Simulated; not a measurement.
# Charge states of V_H(1) in BeH₂

An H vacancy (V_H(1)) in BeH₂ (Ibam), in a supercell of 72 atoms. The total energies were computed with PBEsol. The number in brackets tells inequivalent sites apart, in the order of the run's input. Formation energies are given under H-rich conditions. Each straight piece belongs to one charge state, whose charge is the slope; dots mark the transition levels.

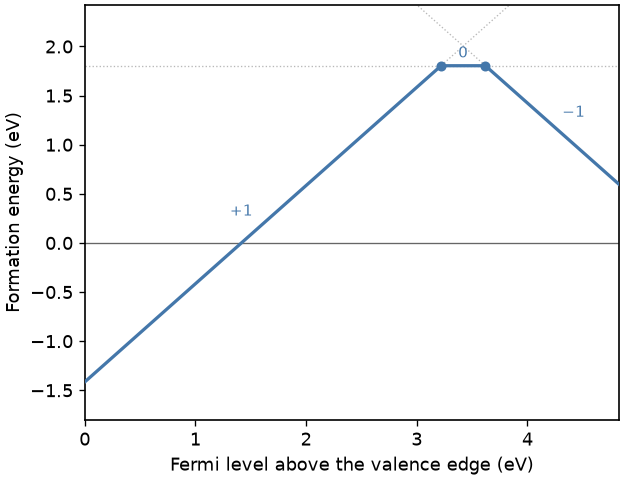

As the Fermi level rises through the gap, the lowest state goes +1 → 0 → −1. The transition levels are ε(+1/0) = 3.22 eV and ε(0/−1) = 3.62 eV above the valence edge. The formation energy is negative below about 1.4 eV; the crystal would take up the defect until the Fermi level leaves that range.

Charge states from +1 to −1 were run. Charged states carry corrections for the periodic images and the potential's zero, of up to 0.48 eV. PBEsol gives a gap of 4.83 eV, probably less than the measured one, and it can misplace deep levels by an eV or more. Whether BeH₂ takes this structure at room conditions isn't tested here. Each limit is set by that element alone; where another compound of these elements is stable, the true range is narrower.

Measured cost of this study's runs, whether or not they are used above, all on 4 threads of Intel Xeon 6975P-C (Granite Rapids), shared host:

| run | level | formula | atoms | charge | k-mesh | cutoff | runs | wall time |
| --- | --- | --- | --- | --- | --- | --- | --- | --- |
| relaxation of atoms | PBEsol | Be24H47 | 71 | -1 | 1×1×1 | 420 eV | 1 | 16 s |
| relaxation of atoms | PBEsol, spin-polarised | Be24H47 | 71 | 0 | 1×1×1 | 420 eV | 1 | 21 s |
| relaxation of atoms | PBEsol | Be24H47 | 71 | +1 | 1×1×1 | 420 eV | 1 | 20 s |
| relaxation of atoms | PBEsol | BeH2 | 72 | 0 | 1×1×1 | 420 eV | 1 | 5.1 s |
| SCF and bands | PBEsol | BeH2 | 18 | 0 | 8×8×8 | 420 eV | 2 | 22 s each |
| SCF, from a saved state | PBEsol | Be24H47 | 71 | -1 | 2×2×2 | 420 eV | 1 | 11 s |
| SCF, from a saved state | PBEsol, spin-polarised | Be24H47 | 71 | 0 | 2×2×2 | 420 eV | 2 | 19 to 21 s each |
| SCF and fields at the nuclei, from a saved state | PBEsol, spin-polarised | Be24H47 | 71 | 0 | 2×2×2 | 420 eV | 1 | 25 s |
| SCF, from a saved state | PBEsol | Be24H47 | 71 | +1 | 2×2×2 | 420 eV | 1 | 10 s |
| SCF | PBEsol | BeH2 | 72 | 0 | 2×2×2 | 420 eV | 1 | 7.7 s |
| place-levels (post-processing) | PBEsol | Be24H47 | 71 | 0 | – | – | 1 | 0.32 s |

Each time is that of one step. Some steps read the files of earlier runs, which need not all be listed here.
